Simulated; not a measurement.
# MgAl₂C₂: phonon dispersion

MgAl₂C₂ (space group P3̄m1, No. 164), a = 3.375 Å and c = 5.774 Å. The plot shows phonons computed with PBEsol by density-functional perturbation theory on 3 × 3 × 2 wavevectors, at the computed lattice constants. The density of states is smoothed a little.

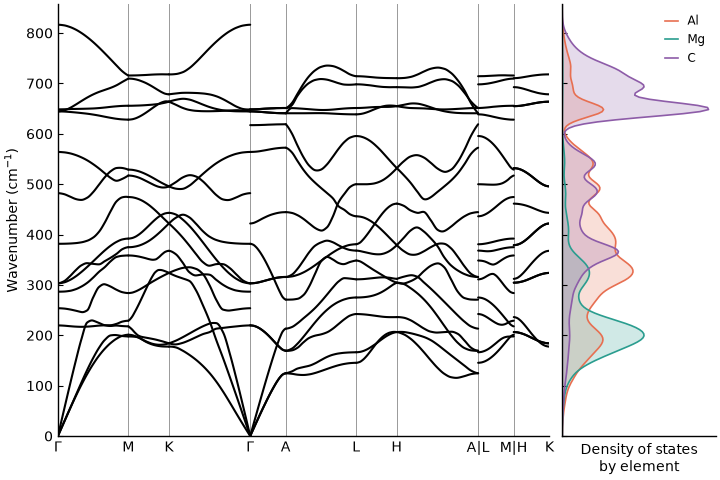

The primitive cell holds five atoms, which makes 15 branches: three acoustic ones and 12 optical ones. The top of the dispersion is 816 cm⁻¹, reached at Γ. With these modes the heat capacity at 300 K is 71 % of the Dulong–Petit value. The zero-point energy comes to 79 meV per atom. The LO–TO splitting is included. It puts the highest mode at Γ, approached from M, at 816 cm⁻¹; without it all modes there would lie at 648 cm⁻¹ or below. The splitting depends on the direction from which Γ is reached, so some branches jump there.

Measured cost: 4.8 min on 2 threads of Intel Xeon Platinum 8488C (Sapphire Rapids), shared host (DFPT phonons, PBEsol, MgAl2C2, 5 atoms, k-mesh 9×9×4, cutoff 420 eV, q-mesh 3×3×2).
